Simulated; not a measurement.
# ScS (Fm-3m): Migdal–Eliashberg transition temperature

Wanted: λ, ω_log and Tc of ScS (Fm-3m). The cell shown first is a relaxed one, from steps not shown here.

Method: DFT PBEsol, scalar-relativistic, plane waves, PAW; PAW set soft_1.

The experiments to compare with:

For ScS (arc-melted polycrystal), “Time-reversal-symmetry Breaking in the Superconducting State of ScS” (2022, arxiv:2203.16458) gives, by specific heat: superconducting transition temperature (specific heat jump in zero field) 4.8 ± 0.1 K.

## 1. The cell after earlier relaxation steps

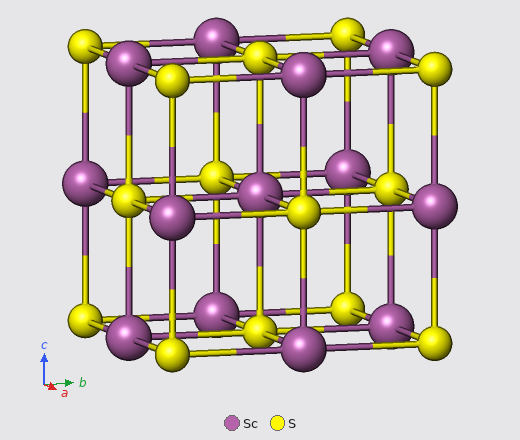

The starting structure, seen slightly off an axis (scandium purple, sulfur yellow). This picture shows the conventional cell, with its axes. Some periodic images of atoms are drawn too.

As a file:

```cif
data_structure
_symmetry_space_group_name_H-M 'Fm-3m'
_symmetry_Int_Tables_number 225
_cell_length_a 5.1465
_cell_length_b 5.1465
_cell_length_c 5.1465
_cell_angle_alpha 90.000
_cell_angle_beta 90.000
_cell_angle_gamma 90.000
_cell_volume 136.31
loop_
_atom_site_label
_atom_site_type_symbol
_atom_site_symmetry_multiplicity
_atom_site_Wyckoff_symbol
_atom_site_fract_x
_atom_site_fract_y
_atom_site_fract_z
_atom_site_occupancy
Sc1 Sc 4 b 0.50000 0.00000 0.00000 1
S1 S 4 a 0.00000 0.00000 0.00000 1
```

## 2. Coupling and resistivity: q 4×4×4, k 12×12×12, scattering 20×20×20

The run that gives the couplings also evaluates McMillan's and Allen and Dynes's formulas and, where asked, the Eliashberg equations, over a range of μ*.

Contents of input.yaml:

```yaml
crystal:
  lattice:
    - [0.0, 2.5732640896, 2.5732640896]
    - [2.5732640896, 0.0, 2.5732640896]
    - [2.5732640896, 2.5732640896, 0.0]
  atoms:
    - { symbol: Sc, position: [0.5, 0.5, 0.5] }
    - { symbol: S, position: [0.0, 0.0, 0.0] }
kpoints:
  mp_grid: { grid: [12, 12, 12] }
hamiltonian:
  xc: pbesol
  pseudopotentials: { kind: paw, paw: { folder: soft_1 }, xc_functional: pbe }
scf:
  occupations: { method: methfessel_paxton, width: 0.2 }
output:
  eigenvalues: true
phonons:
  method: dfpt
  qmesh: [4, 4, 4]
  temperatures: { t_max: 1000, t_step: 50 }
  qpath:
    path:
      - [[0.0, 0.0, 0.0], [0.5, 0.0, 0.5], [0.625, 0.25, 0.625]]
      - [[0.375, 0.375, 0.75], [0.0, 0.0, 0.0], [0.5, 0.5, 0.5], [0.5, 0.25, 0.75], [0.5, 0.0, 0.5]]
    npoints: 6
  electrical_resistivity:
    mesh: [20, 20, 20]
    temperatures: [20.0, 50.0, 80.0, 100.0, 150.0, 200.0, 273.0, 300.0, 400.0, 500.0, 600.0, 800.0]
  superconductivity: { mesh: [20, 20, 20] }
```

Run with:

```console
$ dft run input.yaml --threads 16 --pin off --max-ram 92160MiB --backend cuda --events-out ev --progress --plain --runs-dir out --max-vram 78GiB
```

Numbers of over 12 decimals in the logs are rounded to 6 here.

What it wrote:

```text
Engine: dft, aarch64-unknown-linux-gnu
Pseudopotentials: kind: paw
Pseudopotential: Sc, paw, valence charge 11, recommended cutoff 420 eV (normal), soft_1/Sc.paw
Pseudopotential: S, paw, valence charge 6, recommended cutoff 420 eV (normal), soft_1/S.paw
Functional definition: PBEsol
  exchange = pbesol_x
  correlation = pbesol_c
[...]
Crystal: 2 atoms, lattice volume = 34.079 Å³
Basis set: ecut = 420 eV, 645 PW (Γ), exchange–correlation on 50×50×50 points (8 copies of the dense FFT grid, shifted against one another)
Bands: 13, of which v1, the nominal top of the filled ones, is band 9 counted from 1 (8 counted from 0)
Symmetry: 48 space group operations
k-points: 72 of 1728
Non-local potential: Sc, projectors of the file, l = 0: 3, l = 1: 2, l = 2: 3, l = 3: 1
Non-local potential: S, projectors of the file, l = 0: 2, l = 1: 2, l = 2: 1
PAW form: soft (Blöchl's): semilocal exchange-correlation on the pseudo side does not see the compensation charge
PAW frozen core: Sc, regenerated for the run's functional, and the local potential with it (the file was generated under x = pbe(κ = 0.804, μ = 0.219515), c = pbe(β = 0.066725))
PAW frozen core: S, regenerated for the run's functional, and the local potential with it (the file was generated under x = pbe(κ = 0.804, μ = 0.219515), c = pbe(β = 0.066725))
PAW one-centre angular grid: Sc, 590 points (default); XC on 64 Gauss nodes
PAW one-centre angular grid: S, 110 points (default); XC on 64 Gauss nodes
Initial density: superposition of atomic densities (chi_scale 0.1, normalization cell, long waves kept (reshape's long-wave potential 0.00 eV rms))
Initial wavefunctions: pseudopotential atomic-orbital guess
[...]
Functional: x = pbesol(κ = 0.804, μ = 0.123457), c = pbesol(β = 0.046)
[...]
SCF iter   1: F=—  HF=-3000.386080 eV  |F-HF|=—  |Δ(HF+E_count)|=         —  Δρ=3.08e-2  dr2=3.92e-1  ethr=3.10e-3  ⟨swp⟩=6.1  Hψ=12106  notcnv=0
automatic band count: the SCF goes on with 17 bands, as 13 were too few: the levels above may hold too much charge
preconditioner: auto → none  [metal: Δε(μ)=0.044 eV  Ē_g=11.068 eV  σ=0.200 eV  W_gap=0.19  n_scr=8 (ndim 8)  ℏωp=19.1 eV  f_vac=0.000  D(μ)=0.90/eV (n_scr^D=8)  sad-step TF]
SCF iter   2: F=—  HF=-3000.332223 eV  |F-HF|=—  |Δ(HF+E_count)|=   5.39e-2  S|Δr|=    0.00e0  Δρ=1.96e-2  dr2=1.79e-1  ethr=2.30e-3  ⟨swp⟩=1.8  Hψ=1932  notcnv=0  defer=1
[...]
SCF iter   8: F=-3000.285322 eV  HF=-3000.285322 eV  |F-HF|=9.09e-13  |Δ(HF+E_count)|=  8.64e-12  S|Δr|=    0.00e0  Δρ=1.03e-8  dr2=4.48e-14  ethr=1.00e-12  ⟨swp⟩=9.2  Hψ=5106  notcnv=0
SCF 1 converged in 8 iterations: F = -3000.285322 eV  dr2 = 4.48e-14
  greatest PAW one-centre occupation: 0.998 electrons in one spin orbital (limit 2), on the Sc atom at site 0 (counted from 0), in its partial waves of l = 0
phonons: the bands overlap, so this run is a metal and interpolates without the dipole-dipole term. If the crystal is really an insulator or semiconductor, its LO-TO splitting is missing
[...]
NSCF: frozen V_eff on 72 k-points, pencils in batches of 32, up to order 68
[...]
NSCF: frozen V_eff on 72 k-points
[...]
DFPT response loops at q = (0, 0, 0) (fractional): preconditioner auto → Kerker (q_TF=auto, 2.430 Å⁻¹) (partly filled bands, converged f_vac=0.000); β = 1.00, the filter's whole step (`scf.mixing.beta` (0.50) is not read by the response loops under this deck's `scf.mixing.preconditioner`; to damp them name `kerker` or `kerker_dos`, under which they read `scf.mixing.beta`, and type it under 1.00, their step now; both keys bind the ground state too); Anderson in place of MSR1; while a model of the screening serves, it and β = 1 on shorter waves in the place of filter and β
[...]
NSCF: frozen V_eff on 72 k-points
[...]
DFPT response loops at q = (0, 0, 0.25) (fractional): mixed as the last ones told, above
[...]
DFPT response loops at q = (0, 0, -0.5) (fractional): mixed as the last ones told, above
[...]
DFPT response loops at q = (0, 0.25, 0.25) (fractional): mixed as the last ones told, above
[...]
DFPT response loops at q = (0, 0.25, -0.5) (fractional): mixed as the last ones told, above
[...]
DFPT response loops at q = (0, 0.25, -0.25) (fractional): mixed as the last ones told, above
[...]
SCF 2 converged in 8 iterations: F = -3000.285322 eV  dr2 = 4.60e-14
[...]
SCF converged after 8 iterations
[...]
mean free path at 50 K (of a tensor a third of its trace): 138 nm by what each carries, 94.5 by the Fermi surface alone
  Hall coefficient in a weak field at 50 K (a third of the trace): -2.220e-10 m³/C (as a tensor it moves by 4.5 % between the two finest meshes); by each state's relaxation time: -1.834e-10 m³/C; by a constant relaxation time: -1.684e-10 m³/C
  mean free path at 80 K (of a tensor a third of its trace): 27.8 nm by what each carries, 22.6 by the Fermi surface alone
  Hall coefficient in a weak field at 80 K (a third of the trace): -1.824e-10 m³/C (as a tensor it moves by 2.9 % between the two finest meshes); by each state's relaxation time: -1.717e-10 m³/C; by a constant relaxation time: -1.681e-10 m³/C
  mean free path at 100 K (of a tensor a third of its trace): 16.0 nm by what each carries, 14.2 by the Fermi surface alone
  Hall coefficient in a weak field at 100 K (a third of the trace): -1.671e-10 m³/C (as a tensor it moves by 1.7 % between the two finest meshes); by each state's relaxation time: -1.674e-10 m³/C; by a constant relaxation time: -1.679e-10 m³/C
  mean free path at 150 K (of a tensor a third of its trace): 7.84 nm by what each carries, 7.44 by the Fermi surface alone
  Hall coefficient in a weak field at 150 K (a third of the trace): -1.564e-10 m³/C (as a tensor it moves by 0.6 % between the two finest meshes); by each state's relaxation time: -1.629e-10 m³/C; by a constant relaxation time: -1.677e-10 m³/C
  mean free path at 200 K (of a tensor a third of its trace): 5.32 nm by what each carries, 5.12 by the Fermi surface alone
  Hall coefficient in a weak field at 200 K (a third of the trace): -1.545e-10 m³/C (as a tensor it moves by 0.5 % between the two finest meshes); by each state's relaxation time: -1.615e-10 m³/C; by a constant relaxation time: -1.677e-10 m³/C
  mean free path at 273 K (of a tensor a third of its trace): 3.69 nm by what each carries, 3.57 by the Fermi surface alone
  Hall coefficient in a weak field at 273 K (a third of the trace): -1.540e-10 m³/C (as a tensor it moves by 0.7 % between the two finest meshes); by each state's relaxation time: -1.611e-10 m³/C; by a constant relaxation time: -1.677e-10 m³/C
  mean free path at 300 K (of a tensor a third of its trace): 3.32 nm by what each carries, 3.22 by the Fermi surface alone
  Hall coefficient in a weak field at 300 K (a third of the trace): -1.541e-10 m³/C (as a tensor it moves by 0.8 % between the two finest meshes); by each state's relaxation time: -1.611e-10 m³/C; by a constant relaxation time: -1.677e-10 m³/C
  mean free path at 400 K (of a tensor a third of its trace): 2.44 nm by what each carries, 2.37 by the Fermi surface alone
  Hall coefficient in a weak field at 400 K (a third of the trace): -1.548e-10 m³/C (as a tensor it moves by 1.0 % between the two finest meshes); by each state's relaxation time: -1.617e-10 m³/C; by a constant relaxation time: -1.679e-10 m³/C
  mean free path at 500 K (of a tensor a third of its trace): 1.94 nm by what each carries, 1.88 by the Fermi surface alone
  Hall coefficient in a weak field at 500 K (a third of the trace): -1.560e-10 m³/C (as a tensor it moves by 1.1 % between the two finest meshes); by each state's relaxation time: -1.626e-10 m³/C; by a constant relaxation time: -1.682e-10 m³/C
  mean free path at 600 K (of a tensor a third of its trace): 1.62 nm by what each carries, 1.56 by the Fermi surface alone
  Hall coefficient in a weak field at 600 K (a third of the trace): -1.576e-10 m³/C (as a tensor it moves by 1.0 % between the two finest meshes); by each state's relaxation time: -1.639e-10 m³/C; by a constant relaxation time: -1.685e-10 m³/C
  mean free path at 800 K (of a tensor a third of its trace): 1.22 nm by what each carries, 1.17 by the Fermi surface alone
  Hall coefficient in a weak field at 800 K (a third of the trace): -1.621e-10 m³/C (as a tensor it moves by 0.9 % between the two finest meshes); by each state's relaxation time: -1.673e-10 m³/C; by a constant relaxation time: -1.692e-10 m³/C
  the resistivity times a path that all electrons share, by the Fermi surface of the deck's mesh alone (a third of the trace): 8.838e-16 Ω·m²
  not converged in the mesh (λ; λ_tr; the resistivity at 273 K by 2.19 %; the resistivity at 300 K by 2.28 %; the resistivity at 400 K by 2.58 %; the resistivity at 500 K by 2.82 %; the resistivity at 600 K by 3.03 %; the resistivity at 800 K by 3.34 %): between neighbouring meshes, the two finest first, λ moves by 3.05 % and 1.81 %, λ_tr by 4.28 % and 4.71 % and the resistivity by up to 3.34 % and 24.32 %; an estimate, no bound, puts it up to 1.0e-6 % above the Boltzmann equation's exact value after up to 7 iterations (at most 30 are made, fewer where the estimate is under 1.0e-6 % of each spin channel's own resistivity)
  vibrations of 64 cells: unjudged by the run; compare a larger repeat
  the changes of the potential over all sites missed a rigid shift's by 0.00 % (the site terms' by 0.01 %)
  at the force constants' own smearing the fine mesh and the k-points of their solves give squared frequencies that differ by 47.6 % of the larger at the most, at (0, 0, -0.5)
--- Superconductivity: potentials and phonons of a 4×4×4 supercell ---
           mesh         λ    ħω_log (meV)  μ* declared at (meV)
       20×20×20    0.7438          17.985               21.082
       10×10×10    0.7211          18.147               21.242
          5×5×5    0.7080          18.704               21.571
  λ by the species' shares of the modes' patterns: Sc 0.5677, S 0.1761
  with the Fermi level up to 41.9 meV (the hardest mode) off, states and modes as they are: density of states 0.4845 to 0.5178 /eV of one spin and cell, λ 0.7111 to 0.7637
  transition temperature on the deck's mesh (K), isotropic and anisotropic, restricted to the Fermi surface (FSR) and over the full bandwidth (FBW), and the last with the density of states resolved in a narrower window:
        μ*   McMillan   Allen–Dynes      iso. FSR      iso. FBW    aniso. FSR    aniso. FBW  narrow window
      0.08      9.637        10.071         9.593         9.588        10.215        10.213         10.212
      0.10      8.366         8.708         8.154         8.151         8.794         8.794          8.793
      0.12      7.158         7.425         6.828         6.826         7.481         7.481          7.481
      0.13      6.580         6.815         6.210         6.208         6.866         6.866          6.866
      0.14      6.021         6.228         5.623         5.621         6.280         6.280          6.280
      0.16      4.966         5.123         4.543         4.541         5.195         5.195          5.195
      0.20      3.134         3.219         2.768         2.763         3.380         3.378          3.380
  isotope coefficients −∂ln Tc/∂ln M under μ* = 0.13, the force constants as they are, of the isotropic transitions restricted to the Fermi surface and over the full bandwidth: Sc 0.369 and 0.368, S 0.049 and 0.049
  gaps at the Fermi level over the full bandwidth under μ* = 0.1, 2.198 K: 0.592 to 1.622 meV
  gaps at the Fermi level over the full bandwidth under μ* = 0.13, 1.717 K: 0.382 to 1.262 meV
  gaps at the Fermi level over the full bandwidth under μ* = 0.16, 1.299 K: 0.224 to 0.953 meV
  not converged in the mesh (λ, the transition temperature): between neighbouring meshes, the two finest first, λ moves by 3.05 % and 1.81 % and the anisotropic transition temperature over the full bandwidth at μ* = 0.13 by 6.31 % and 2.75 %; converged means that the two finest part by at most 2.00 % and 5.00 %
  vibrations of 64 cells: unjudged by the run; compare a larger repeat
  the changes of the potential over all sites missed a rigid shift's by 0.00 % (the site terms' by 0.01 %)
  at the force constants' own smearing the fine mesh and the k-points of their solves give squared frequencies that differ by 47.6 % of the larger at the most, at (0, 0, -0.5)
```

Elapsed: 32 s, on 1 × NVIDIA GB200 with 16 threads of Arm Neoverse V2, shared host; peak memory 3.3 GiB.

In the SCF lines HF is the Harris–Foulkes energy and dr2 the Hartree energy of the density residual, in eV; the loop may stop once dr2 is under the threshold and the program's other checks hold. Hψ counts applications of the Hamiltonian.

This run has no spin polarisation although its electron count is odd.

Numbers from this step:

| Quantity | Value |
| --- | --- |
| volume per atom | 17.04 Å³/atom |
| metallic on mesh | yes |
| gap on the k-mesh | 0 eV |
| zero point energy | 0.08522 eV/cell |
| share of imaginary modes in the plain interpolation between solved wavevectors | 0 |
| highest frequency, solved or plainly interpolated | 338.1 cm⁻¹ |
| Debye temperature (second moment) | 457 K |
| resistivity at 300 K | 27.47 μΩ cm |
| coupling constant λ | 0.7438 |
| density of states at the Fermi level | 0.5056 states/eV a spin and cell |
| log mean phonon energy ħω_log | 17.98 meV |
| transport coupling constant λ_tr | 1.1, 1.1, 1.1 (xx, yy, zz) |
| Drude plasma energy | 6.628, 6.628, 6.628 eV (xx, yy, zz) |
| resistivity times mean free path | 8.838, 8.838, 8.838 × 10⁻¹⁶ Ω m² (xx, yy, zz) |
| second-moment phonon energy ħω₂ | 21.08 meV |
| coupling λ by branch | 0.352, 0.13, 0.162, 0.0348, 0.0352, 0.0298 (branches by rank of frequency) |

Transition temperatures:

```csv
μ*,McMillan Tc (K),Allen–Dynes Tc (K),isotropic Fermi-surface Tc (K),isotropic full bandwidth Tc (K),anisotropic Fermi-surface Tc (K),anisotropic full bandwidth Tc (K),anisotropic narrow window Tc (K)
0.08,9.64,10.1,9.59,9.59,10.2,10.2,10.2
0.1,8.37,8.71,8.15,8.15,8.79,8.79,8.79
0.12,7.16,7.42,6.83,6.83,7.48,7.48,7.48
0.13,6.58,6.82,6.21,6.21,6.87,6.87,6.87
0.14,6.02,6.23,5.62,5.62,6.28,6.28,6.28
0.16,4.97,5.12,4.54,4.54,5.2,5.19,5.2
0.2,3.13,3.22,2.77,2.76,3.38,3.38,3.38
```

(Part 1 of 2 ends here.)

[Logs are printed without paths, hosts, clocks, repeated set-up lines and the standing remarks that a program may print on its own settings, such as how far it seeks lower states.]

[Hosts, paths, dates, database ids (printed as entryN), source tags and the programs' standing remarks are cut or masked in the printed files.]
